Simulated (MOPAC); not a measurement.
# PM6 run of C7H14O (cyclohexanol, 3-methyl-, (1R,3R)-rel-)

Aim: a geometry optimisation of C7H14O (cyclohexanol, 3-methyl-, (1R,3R)-rel-). 

The calculation is run with MOPAC 23.2.5.

**Experimental background.**

CRC Handbook of Chemistry and Physics quotes, for the gas at 298.15 K: heat of formation -78.7 kcal/mol.

How close the calculation comes is told at the end.

## 1. The molecule

The species is C7H14O (22 atoms), typed as a singlet with charge 0. SMILES: `C[C@@H]1CCC[C@@H](O)C1`. The start is not the relaxed shape. The run starts from this shape.

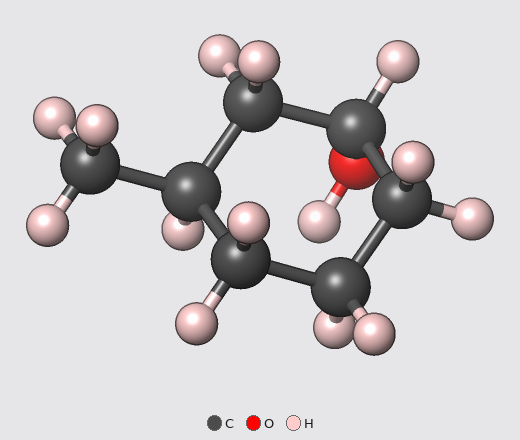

Viewed from a chosen angle; carbon dark grey, oxygen red, hydrogen pink.

## 2. A structure relaxation at PM6

Contents of calc.mop:

```
DISP GNORM=0.02 GRADIENTS EF CYCLES=300 BONDS PM6 AUX(PRECISION=9) THREADS=1
optimise of C7H14O

C      0.080538    -2.085213    -1.377300
C     -0.173908    -0.970806    -0.343920
C     -0.878509     0.226309    -1.038644
C     -1.147100     1.326599    -0.005247
C      0.137091     1.790136     0.636027
C      0.894903     0.652235     1.307785
O      0.278598     0.196331     2.479257
C      1.132072    -0.499231     0.290769
H     -0.806575    -2.409373    -1.818608
H      0.743105    -1.708381    -2.152249
H      0.560877    -2.935237    -0.893259
H     -0.819119    -1.370140     0.423851
H     -1.822803    -0.114128    -1.478981
H     -0.251443     0.615961    -1.799972
H     -1.827658     0.960976     0.776599
H     -1.637849     2.151490    -0.507512
H     -0.054679     2.558454     1.373926
H      0.781232     2.230349    -0.136081
H      1.881781     0.997133     1.647292
H     -0.611974    -0.142768     2.234209
H      1.813779    -0.140569    -0.493529
H      1.615878    -1.324310     0.794315
```

Command:

```sh
$ mopac calc.mop
```

calc.out:

```text
MOPAC v23.2.5
PM6 CALCULATION RESULTS

 *  PM6        - The PM6 Hamiltonian to be used
 *  EF         - USE EF ROUTINE FOR MINIMUM SEARCH
 *  THREADS=1  - MULTI-THREADING NOT USED
 *  CYCLES=    - DO A MAXIMUM OF 300 STEPS
 *  GNORM      - EXIT WHEN GRADIENT NORM DROPS BELOW 0.020
 *  AUX        - OUTPUT AUXILIARY INFORMATION
 *  GRADIENTS  - ALL GRADIENTS TO BE PRINTED
 *  DISP       - PRINT DISPERSION AND HYDROGEN BOND ENERGIES
 *  BONDS      - FINAL BOND-ORDER MATRIX TO BE PRINTED
DISP GNORM=0.02 GRADIENTS EF CYCLES=300 BONDS PM6 AUX(PRECISION=9) THREADS=1
 optimise of C7H14O

   ATOM   CHEMICAL          X               Y               Z
  NUMBER   SYMBOL      (ANGSTROMS)     (ANGSTROMS)     (ANGSTROMS)

     1       C          0.08053800  *  -2.08521300  *  -1.37730000  *
     2       C         -0.17390800  *  -0.97080600  *  -0.34392000  *
     3       C         -0.87850900  *   0.22630900  *  -1.03864400  *
[... 18 lines of this table left out ...]
    22       H          1.61587800  *  -1.32431000  *   0.79431500  *

          CARTESIAN COORDINATES

    NO.       ATOM           X           Y           Z

     1         C          0.0805     -2.0852     -1.3773
     2         C         -0.1739     -0.9708     -0.3439
     3         C         -0.8785      0.2263     -1.0386
[... 18 lines of this table left out ...]
    22         H          1.6159     -1.3243      0.7943

           Empirical Formula: C7 H14 O  =    22 atoms

      MOLECULAR POINT GROUP   :   C1

      RHF CALCULATION, NO. OF DOUBLY OCCUPIED LEVELS = 24

          Geometry optimization using EF

          DIAGONAL MATRIX USED AS START HESSIAN

 CYCLE:     1 TIME:   0.008 TIME LEFT:  2.00D  GRAD.:    92.553 HEAT: -74.40671
 CYCLE:     2 TIME:   0.000 TIME LEFT:  2.00D  GRAD.:    67.423 HEAT: -76.88001
 CYCLE:     3 TIME:   0.000 TIME LEFT:  2.00D  GRAD.:    58.593 HEAT: -77.64599
 CYCLE:     4 TIME:   0.008 TIME LEFT:  2.00D  GRAD.:    20.993 HEAT: -78.86359
 CYCLE:     5 TIME:   0.008 TIME LEFT:  2.00D  GRAD.:    17.124 HEAT: -79.05023
 CYCLE:     6 TIME:   0.000 TIME LEFT:  2.00D  GRAD.:    17.322 HEAT: -79.15167
 CYCLE:     7 TIME:   0.008 TIME LEFT:  2.00D  GRAD.:    12.357 HEAT: -79.25863
 CYCLE:     8 TIME:   0.000 TIME LEFT:  2.00D  GRAD.:     8.061 HEAT: -79.32255
 CYCLE:     9 TIME:   0.000 TIME LEFT:  2.00D  GRAD.:     8.596 HEAT: -79.36432
 CYCLE:    10 TIME:   0.008 TIME LEFT:  2.00D  GRAD.:    12.616 HEAT: -79.37756
 CYCLE:    11 TIME:   0.000 TIME LEFT:  2.00D  GRAD.:     7.314 HEAT: -79.42528
 CYCLE:    12 TIME:   0.008 TIME LEFT:  2.00D  GRAD.:     9.158 HEAT: -79.43033
 CYCLE:    13 TIME:   0.000 TIME LEFT:  2.00D  GRAD.:     9.416 HEAT: -79.44467
 CYCLE:    14 TIME:   0.008 TIME LEFT:  2.00D  GRAD.:    10.603 HEAT: -79.44892
 CYCLE:    15 TIME:   0.008 TIME LEFT:  2.00D  GRAD.:     5.791 HEAT: -79.48642
 CYCLE:    16 TIME:   0.008 TIME LEFT:  2.00D  GRAD.:     6.000 HEAT: -79.49434
 CYCLE:    17 TIME:   0.008 TIME LEFT:  2.00D  GRAD.:     3.895 HEAT: -79.51047
 CYCLE:    18 TIME:   0.008 TIME LEFT:  2.00D  GRAD.:     4.455 HEAT: -79.51969
 CYCLE:    19 TIME:   0.008 TIME LEFT:  2.00D  GRAD.:     2.702 HEAT: -79.53329
 CYCLE:    20 TIME:   0.000 TIME LEFT:  2.00D  GRAD.:     3.768 HEAT: -79.54426
 CYCLE:    21 TIME:   0.008 TIME LEFT:  2.00D  GRAD.:     2.417 HEAT: -79.55154
 CYCLE:    22 TIME:   0.000 TIME LEFT:  2.00D  GRAD.:     1.794 HEAT: -79.55576
 CYCLE:    23 TIME:   0.008 TIME LEFT:  2.00D  GRAD.:     1.489 HEAT: -79.55969
 CYCLE:    24 TIME:   0.000 TIME LEFT:  2.00D  GRAD.:     2.008 HEAT: -79.56218
 CYCLE:    25 TIME:   0.000 TIME LEFT:  2.00D  GRAD.:     1.254 HEAT: -79.56493
 CYCLE:    26 TIME:   0.008 TIME LEFT:  2.00D  GRAD.:     1.293 HEAT: -79.56801
 CYCLE:    27 TIME:   0.000 TIME LEFT:  2.00D  GRAD.:     1.945 HEAT: -79.57324
 CYCLE:    28 TIME:   0.000 TIME LEFT:  2.00D  GRAD.:     2.011 HEAT: -79.57622
 CYCLE:    29 TIME:   0.000 TIME LEFT:  2.00D  GRAD.:     1.537 HEAT: -79.57896
 CYCLE:    30 TIME:   0.008 TIME LEFT:  2.00D  GRAD.:     1.159 HEAT: -79.58134
 CYCLE:    31 TIME:   0.000 TIME LEFT:  2.00D  GRAD.:     0.822 HEAT: -79.58288
 CYCLE:    32 TIME:   0.000 TIME LEFT:  2.00D  GRAD.:     0.636 HEAT: -79.58403
 CYCLE:    33 TIME:   0.008 TIME LEFT:  2.00D  GRAD.:     0.715 HEAT: -79.58513
 CYCLE:    34 TIME:   0.000 TIME LEFT:  2.00D  GRAD.:     0.665 HEAT: -79.58604
 CYCLE:    35 TIME:   0.000 TIME LEFT:  2.00D  GRAD.:     0.561 HEAT: -79.58685
 CYCLE:    36 TIME:   0.000 TIME LEFT:  2.00D  GRAD.:     0.534 HEAT: -79.58751
 CYCLE:    37 TIME:   0.008 TIME LEFT:  2.00D  GRAD.:     0.564 HEAT: -79.58827
 CYCLE:    38 TIME:   0.000 TIME LEFT:  2.00D  GRAD.:     0.522 HEAT: -79.58896
 CYCLE:    39 TIME:   0.000 TIME LEFT:  2.00D  GRAD.:     0.469 HEAT: -79.58939
 CYCLE:    40 TIME:   0.008 TIME LEFT:  2.00D  GRAD.:     0.480 HEAT: -79.58982
 CYCLE:    41 TIME:   0.000 TIME LEFT:  2.00D  GRAD.:     0.531 HEAT: -79.59042
 CYCLE:    42 TIME:   0.000 TIME LEFT:  2.00D  GRAD.:     0.513 HEAT: -79.59123
 CYCLE:    43 TIME:   0.008 TIME LEFT:  2.00D  GRAD.:     0.422 HEAT: -79.59180
 CYCLE:    44 TIME:   0.000 TIME LEFT:  2.00D  GRAD.:     0.376 HEAT: -79.59226
 CYCLE:    45 TIME:   0.000 TIME LEFT:  2.00D  GRAD.:     0.374 HEAT: -79.59254
 CYCLE:    46 TIME:   0.000 TIME LEFT:  2.00D  GRAD.:     0.321 HEAT: -79.59277
 CYCLE:    47 TIME:   0.008 TIME LEFT:  2.00D  GRAD.:     0.253 HEAT: -79.59298
 CYCLE:    48 TIME:   0.000 TIME LEFT:  2.00D  GRAD.:     0.249 HEAT: -79.59318
 CYCLE:    49 TIME:   0.000 TIME LEFT:  2.00D  GRAD.:     0.251 HEAT: -79.59335
 CYCLE:    50 TIME:   0.000 TIME LEFT:  2.00D  GRAD.:     0.225 HEAT: -79.59350
 CYCLE:    51 TIME:   0.008 TIME LEFT:  2.00D  GRAD.:     0.200 HEAT: -79.59364
 CYCLE:    52 TIME:   0.000 TIME LEFT:  2.00D  GRAD.:     0.184 HEAT: -79.59375
 CYCLE:    53 TIME:   0.000 TIME LEFT:  2.00D  GRAD.:     0.141 HEAT: -79.59382
 CYCLE:    54 TIME:   0.008 TIME LEFT:  2.00D  GRAD.:     0.090 HEAT: -79.59385
 CYCLE:    55 TIME:   0.000 TIME LEFT:  2.00D  GRAD.:     0.073 HEAT: -79.59387
 CYCLE:    56 TIME:   0.000 TIME LEFT:  2.00D  GRAD.:     0.072 HEAT: -79.59389
 CYCLE:    57 TIME:   0.000 TIME LEFT:  2.00D  GRAD.:     0.064 HEAT: -79.59390
 CYCLE:    58 TIME:   0.008 TIME LEFT:  2.00D  GRAD.:     0.067 HEAT: -79.59392
 CYCLE:    59 TIME:   0.000 TIME LEFT:  2.00D  GRAD.:     0.048 HEAT: -79.59392
 CYCLE:    60 TIME:   0.000 TIME LEFT:  2.00D  GRAD.:     0.044 HEAT: -79.59393
 CYCLE:    61 TIME:   0.008 TIME LEFT:  2.00D  GRAD.:     0.048 HEAT: -79.59393
 CYCLE:    62 TIME:   0.000 TIME LEFT:  2.00D  GRAD.:     0.066 HEAT: -79.59393
 CYCLE:    63 TIME:   0.000 TIME LEFT:  2.00D  GRAD.:     0.051 HEAT: -79.59394
 CYCLE:    64 TIME:   0.008 TIME LEFT:  2.00D  GRAD.:     0.045 HEAT: -79.59395
 CYCLE:    65 TIME:   0.000 TIME LEFT:  2.00D  GRAD.:     0.030 HEAT: -79.59396
 CYCLE:    66 TIME:   0.000 TIME LEFT:  2.00D  GRAD.:     0.021 HEAT: -79.59396
 CYCLE:    67 TIME:   0.000 TIME LEFT:  2.00D  GRAD.:     0.024 HEAT: -79.59396
 CYCLE:    68 TIME:   0.008 TIME LEFT:  2.00D  GRAD.:     0.020 HEAT: -79.59397

     GRADIENT =  0.01963 IS LESS THAN CUTOFF =  0.02000

 -------------------------------------------------------------------------------
 DISP GNORM=0.02 GRADIENTS EF CYCLES=300 BONDS PM6 AUX(PRECISION=9) THREADS=1
 optimise of C7H14O

     GEOMETRY OPTIMISED USING EIGENVECTOR FOLLOWING (EF).
     SCF FIELD WAS ACHIEVED

                              PM6 CALCULATION

          FINAL HEAT OF FORMATION =        -79.59397 KCAL/MOL =    -333.02115 KJ/MOL

          TOTAL ENERGY            =     -30913.45691 KCAL/MOL = ELECTRONIC ENERGY + CORE-CORE REPULSION
          ENERGY OF ATOMS         =      30833.86295 KCAL/MOL
                              SUM =        -79.59397 KCAL/MOL
          DISPERSION ENERGY       =          0.00000 KCAL/MOL
                              SUM =        -79.59397 KCAL/MOL = FINAL HEAT OF FORMATION

          TOTAL ENERGY            =      -1340.53437 EV
          ELECTRONIC ENERGY       =      -6988.38264 EV
          CORE-CORE REPULSION     =       5647.84827 EV
          COSMO AREA              =        159.25 SQUARE ANGSTROMS
          COSMO VOLUME            =        162.25 CUBIC ANGSTROMS

          GRADIENT NORM           =          0.01963          =       0.00418 PER ATOM
          IONIZATION POTENTIAL    =         10.230066 EV
          HOMO LUMO ENERGIES (EV) =        -10.230  3.018
          NO. OF FILLED LEVELS    =         24
          MOLECULAR WEIGHT        =        114.1870         POINT GROUP:  C1

          MOLECULAR DIMENSIONS (Angstroms)

            Atom       Atom       Distance
            H    17    H     9     6.01928
            H    22    H    16     4.66726
            H    20    H    21     3.44833

          SCF CALCULATIONS        =         75

          WALL-CLOCK TIME         =      0.211 SECONDS
          COMPUTATION TIME        =      0.210 SECONDS

       FINAL  POINT  AND  DERIVATIVES

   PARAMETER     ATOM    TYPE            VALUE        GRADIENT
      1          1  C    CARTESIAN X     0.090416      0.000955  KCAL/ANGSTROM
      2          1  C    CARTESIAN Y    -2.088302     -0.000438  KCAL/ANGSTROM
      3          1  C    CARTESIAN Z    -1.377672     -0.000867  KCAL/ANGSTROM
      4          2  C    CARTESIAN X    -0.179591     -0.001863  KCAL/ANGSTROM
      5          2  C    CARTESIAN Y    -0.972902     -0.000482  KCAL/ANGSTROM
      6          2  C    CARTESIAN Z    -0.362280      0.000397  KCAL/ANGSTROM
      7          3  C    CARTESIAN X    -0.883047      0.000066  KCAL/ANGSTROM
      8          3  C    CARTESIAN Y     0.220967     -0.001369  KCAL/ANGSTROM
      9          3  C    CARTESIAN Z    -1.037745      0.000926  KCAL/ANGSTROM
     10          4  C    CARTESIAN X    -1.161714      0.003453  KCAL/ANGSTROM
     11          4  C    CARTESIAN Y     1.338124     -0.002001  KCAL/ANGSTROM
     12          4  C    CARTESIAN Z    -0.025365      0.002686  KCAL/ANGSTROM
     13          5  C    CARTESIAN X     0.124533      0.003614  KCAL/ANGSTROM
     14          5  C    CARTESIAN Y     1.812126     -0.001565  KCAL/ANGSTROM
     15          5  C    CARTESIAN Z     0.659542     -0.000426  KCAL/ANGSTROM
     16          6  C    CARTESIAN X     0.930285     -0.000720  KCAL/ANGSTROM
     17          6  C    CARTESIAN Y     0.655809      0.000073  KCAL/ANGSTROM
     18          6  C    CARTESIAN Z     1.273151     -0.000845  KCAL/ANGSTROM
     19          7  O    CARTESIAN X     0.306111      0.002373  KCAL/ANGSTROM
     20          7  O    CARTESIAN Y     0.201649      0.004574  KCAL/ANGSTROM
     21          7  O    CARTESIAN Z     2.484992      0.001512  KCAL/ANGSTROM
     22          8  C    CARTESIAN X     1.133053     -0.003480  KCAL/ANGSTROM
     23          8  C    CARTESIAN Y    -0.517157     -0.000589  KCAL/ANGSTROM
     24          8  C    CARTESIAN Z     0.302914     -0.001681  KCAL/ANGSTROM
     25          9  H    CARTESIAN X    -0.839217      0.000002  KCAL/ANGSTROM
     26          9  H    CARTESIAN Y    -2.449116      0.000641  KCAL/ANGSTROM
     27          9  H    CARTESIAN Z    -1.830883      0.000126  KCAL/ANGSTROM
     28         10  H    CARTESIAN X     0.741172      0.002830  KCAL/ANGSTROM
     29         10  H    CARTESIAN Y    -1.751245      0.000120  KCAL/ANGSTROM
     30         10  H    CARTESIAN Z    -2.191860     -0.002148  KCAL/ANGSTROM
     31         11  H    CARTESIAN X     0.578035      0.003301  KCAL/ANGSTROM
     32         11  H    CARTESIAN Y    -2.948421     -0.000846  KCAL/ANGSTROM
     33         11  H    CARTESIAN Z    -0.905442     -0.000623  KCAL/ANGSTROM
     34         12  H    CARTESIAN X    -0.853924      0.002241  KCAL/ANGSTROM
     35         12  H    CARTESIAN Y    -1.377882      0.000073  KCAL/ANGSTROM
     36         12  H    CARTESIAN Z     0.432902     -0.000499  KCAL/ANGSTROM
     37         13  H    CARTESIAN X    -1.828682      0.000273  KCAL/ANGSTROM
     38         13  H    CARTESIAN Y    -0.111584     -0.000309  KCAL/ANGSTROM
     39         13  H    CARTESIAN Z    -1.503560     -0.000158  KCAL/ANGSTROM
     40         14  H    CARTESIAN X    -0.258168     -0.000171  KCAL/ANGSTROM
     41         14  H    CARTESIAN Y     0.608416     -0.001386  KCAL/ANGSTROM
     42         14  H    CARTESIAN Z    -1.864397     -0.000867  KCAL/ANGSTROM
     43         15  H    CARTESIAN X    -1.886576      0.002703  KCAL/ANGSTROM
     44         15  H    CARTESIAN Y     0.988727     -0.000685  KCAL/ANGSTROM
     45         15  H    CARTESIAN Z     0.735025      0.001421  KCAL/ANGSTROM
     46         16  H    CARTESIAN X    -1.649617     -0.001876  KCAL/ANGSTROM
     47         16  H    CARTESIAN Y     2.192179     -0.003267  KCAL/ANGSTROM
     48         16  H    CARTESIAN Z    -0.533030      0.002410  KCAL/ANGSTROM
     49         17  H    CARTESIAN X    -0.120434      0.000644  KCAL/ANGSTROM
     50         17  H    CARTESIAN Y     2.541817      0.001120  KCAL/ANGSTROM
     51         17  H    CARTESIAN Z     1.456318      0.000316  KCAL/ANGSTROM
     52         18  H    CARTESIAN X     0.760785     -0.001183  KCAL/ANGSTROM
     53         18  H    CARTESIAN Y     2.350894      0.001285  KCAL/ANGSTROM
     54         18  H    CARTESIAN Z    -0.067982     -0.000419  KCAL/ANGSTROM
     55         19  H    CARTESIAN X     1.911545      0.004066  KCAL/ANGSTROM
     56         19  H    CARTESIAN Y     1.020845      0.000888  KCAL/ANGSTROM
     57         19  H    CARTESIAN Z     1.660000     -0.003734  KCAL/ANGSTROM
     58         20  H    CARTESIAN X    -0.584318     -0.010165  KCAL/ANGSTROM
     59         20  H    CARTESIAN Y    -0.154887      0.005889  KCAL/ANGSTROM
     60         20  H    CARTESIAN Z     2.305296      0.004062  KCAL/ANGSTROM
     61         21  H    CARTESIAN X     1.867506     -0.001303  KCAL/ANGSTROM
     62         21  H    CARTESIAN Y    -0.226786     -0.001407  KCAL/ANGSTROM
     63         21  H    CARTESIAN Z    -0.471155     -0.000228  KCAL/ANGSTROM
     64         22  H    CARTESIAN X     1.586283     -0.005759  KCAL/ANGSTROM
     65         22  H    CARTESIAN Y    -1.364499     -0.000320  KCAL/ANGSTROM
     66         22  H    CARTESIAN Z     0.853385     -0.001362  KCAL/ANGSTROM

   ATOM   CHEMICAL          X               Y               Z
  NUMBER   SYMBOL      (ANGSTROMS)     (ANGSTROMS)     (ANGSTROMS)

     1       C          0.09041645  *  -2.08830236  *  -1.37767240  *
     2       C         -0.17959073  *  -0.97290155  *  -0.36227972  *
     3       C         -0.88304725  *   0.22096676  *  -1.03774451  *
[... 18 lines of this table left out ...]
    22       H          1.58628262  *  -1.36449871  *   0.85338484  *

                             CARTESIAN COORDINATES

   1    C        0.090416446    -2.088302365    -1.377672400
   2    C       -0.179590729    -0.972901548    -0.362279723
   3    C       -0.883047255     0.220966761    -1.037744511
[... 18 lines of this table left out ...]
  22    H        1.586282617    -1.364498712     0.853384841

           Empirical Formula: C7 H14 O  =    22 atoms

      MOLECULAR POINT GROUP   :   C1

                  EIGENVALUES
 -30.37446 -28.56800 -26.92048 -25.77114 -23.68975 -21.62672 -20.60508 -19.19889
 -17.17405 -16.06704 -15.43552 -15.24392 -14.56912 -14.27609 -13.54733 -13.05470
 -12.85440 -12.75069 -12.21361 -11.99156 -11.45540 -11.20764 -10.90357 -10.23007
   3.01764   3.67609   3.82176   4.16906   4.22453   4.31070   4.48797   4.79060
   5.41965   5.55461   5.60756   5.80740   5.82841   5.83670   5.93422   6.08509
   6.20407   6.36003   6.40374   6.49323   6.54605   6.82108

              NET ATOMIC CHARGES AND DIPOLE CONTRIBUTIONS

  ATOM NO.   TYPE          CHARGE      No. of ELECS.   s-Pop       p-Pop
    1          C          -0.506726        4.5067     1.08880     3.41793
    2          C           0.016715        3.9833     1.07941     2.90387
    3          C          -0.301606        4.3016     1.09316     3.20844
[... 18 lines of this table left out ...]
   22          H           0.156823        0.8432     0.84318
 DIPOLE           X         Y         Z       TOTAL
 POINT-CHG.    -0.196     0.216    -2.120     2.140
 HYBRID        -0.348    -0.205    -0.124     0.422
 SUM           -0.544     0.012    -2.244     2.309

          ATOMIC ORBITAL ELECTRON POPULATIONS

     Atom    s        px        py        pz
    1  C   1.08880   1.17355   1.11446   1.12991
    2  C   1.07941   0.97476   0.93985   0.98927
    3  C   1.09316   1.12221   1.02432   1.06191
[... 4 lines of this table left out ...]
    8  C   1.10650   1.08181   1.09944   1.10535
    9  H   0.84865
   10  H   0.84683
   11  H   0.84699
   12  H   0.89212
   13  H   0.86792
   14  H   0.86040
   15  H   0.87449
   16  H   0.87253
   17  H   0.84773
   18  H   0.85354
   19  H   0.87785
   20  H   0.68975
   21  H   0.84832
   22  H   0.84318

          BONDING CONTRIBUTION OF EACH M.O.

  1.6895  1.5061  1.9098  1.7971  1.9905  1.9259  1.9485  1.9160  1.7193  1.9462
  1.8756  1.7364  1.8768  1.7282  1.8661  1.8835  1.9168  1.9006  1.5714  1.8968
  1.8154  1.9079  1.9349  0.8901 -1.8366 -1.9744 -1.9675 -1.9591 -2.0385 -1.9953
 -2.0142 -1.9917 -1.8960 -1.9597 -1.9757 -1.9628 -1.9733 -1.9674 -1.9818 -1.9625
 -1.9482 -1.9589 -1.9520 -1.9571 -1.9546 -1.9223

            (VALENCIES)   BOND ORDERS

     1  C     (3.925)     2  C 0.997    10  H 0.970     9  H 0.969    11  H 0.969

     2  C     (3.974)     1  C 0.997     3  C 0.994     8  C 0.993    12  H 0.973
[... 39 lines of this table left out ...]
    22  H     (0.975)     8  C 0.962

 *                    *
 * JOB ENDED NORMALLY *
 *                    *

 TOTAL JOB TIME:             0.22 SECONDS

 == MOPAC DONE ==
```

Wall time 0.24 s (1 thread of Intel Xeon 6975P-C (Granite Rapids), shared host).

Steps, from the record of the run:

```tsv
step	energy from the first frame kept (eV)	largest force (eV/Å)
0	0.0000	1.6504
3	-0.1933	0.3451
6	-0.2104	0.3073
9	-0.2156	0.2426
12	-0.2185	0.2636
15	-0.2206	0.1381
18	-0.2223	0.0469
21	-0.2233	0.0236
24	-0.2237	0.0208
27	-0.2242	0.0462
30	-0.2245	0.0166
33	-0.2246	0.0101
36	-0.2247	0.0079
39	-0.2248	0.0083
42	-0.2248	0.0076
45	-0.2249	0.0052
48	-0.2249	0.0038
51	-0.2249	0.0029
54	-0.2249	0.0016
57	-0.2249	0.0014
60	-0.2249	0.0010
63	-0.2249	0.0009
66	-0.2249	0.0006
67	-0.2249	0.0005
```

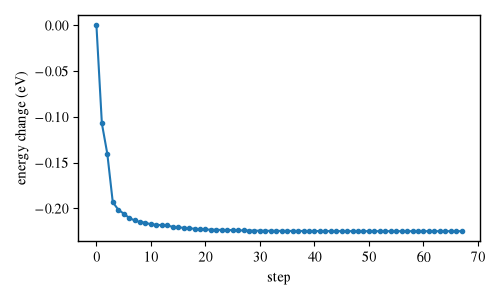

Energy along the run.

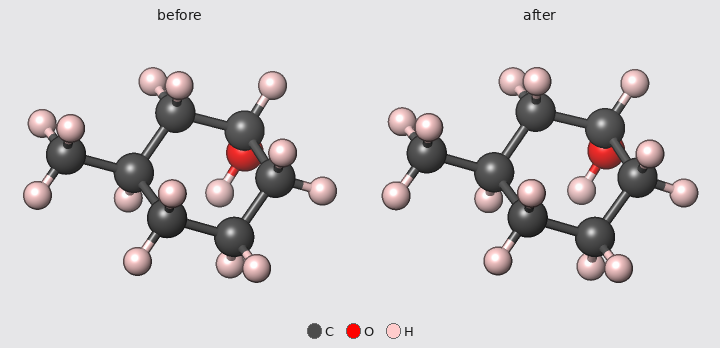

Before and after, at one scale.

After the run. Some bond lengths: C1–C2 1.532 Å, C2–C3 1.542 Å, C3–C4 1.533 Å, C4–C5 1.532 Å, C5–C6 1.537 Å, C6–O7 1.437 Å, C2–C8 1.541 Å, C6–C8 1.536 Å, C1–H9 1.095 Å, C1–H10 1.095 Å, C1–H11 1.096 Å, C2–H12 1.119 Å, C3–H13 1.105 Å, C3–H14 1.106 Å, C4–H15 1.107 Å, C4–H16 1.107 Å. Some angles: C1–C2–C3 110.7°, C1–C2–C8 110.6°, C3–C2–C8 110.4°, C2–C3–C4 111.0°, C3–C4–C5 111.6°, C4–C5–C6 112.7°, C5–C6–O7 110.3°, C5–C6–C8 113.1°, O7–C6–C8 110.4°, C2–C8–C6 112.7°.

## 3. Summary of results

At PM6:

```
               quantity           value
total energy at the end    -49.26373 Eh
          dipole moment          2.31 D
            HOMO energy       -10.23 eV
            LUMO energy         3.02 eV
          HOMO–LUMO gap        13.25 eV
      heat of formation  -79.6 kcal/mol
```

What this shows: At the final geometry: Some bond lengths: C1–C2 1.532 Å, C2–C3 1.542 Å, C3–C4 1.533 Å, C4–C5 1.532 Å, C5–C6 1.537 Å, C6–O7 1.437 Å, C2–C8 1.541 Å, C6–C8 1.536 Å, C1–H9 1.095 Å, C1–H10 1.095 Å, C1–H11 1.096 Å, C2–H12 1.119 Å, C3–H13 1.105 Å, C3–H14 1.106 Å, C4–H15 1.107 Å, C4–H16 1.107 Å. Some angles: C1–C2–C3 110.7°, C1–C2–C8 110.6°, C3–C2–C8 110.4°, C2–C3–C4 111.0°, C3–C4–C5 111.6°, C4–C5–C6 112.7°, C5–C6–O7 110.3°, C5–C6–C8 113.1°, O7–C6–C8 110.4°, C2–C8–C6 112.7°. The optimisation took 67 steps and changed the energy by -0.225 eV. The measured heat of formation at 298 K is -78.7 kcal/mol (CRC Handbook of Chemistry and Physics); the method is off by -0.9 kcal/mol.
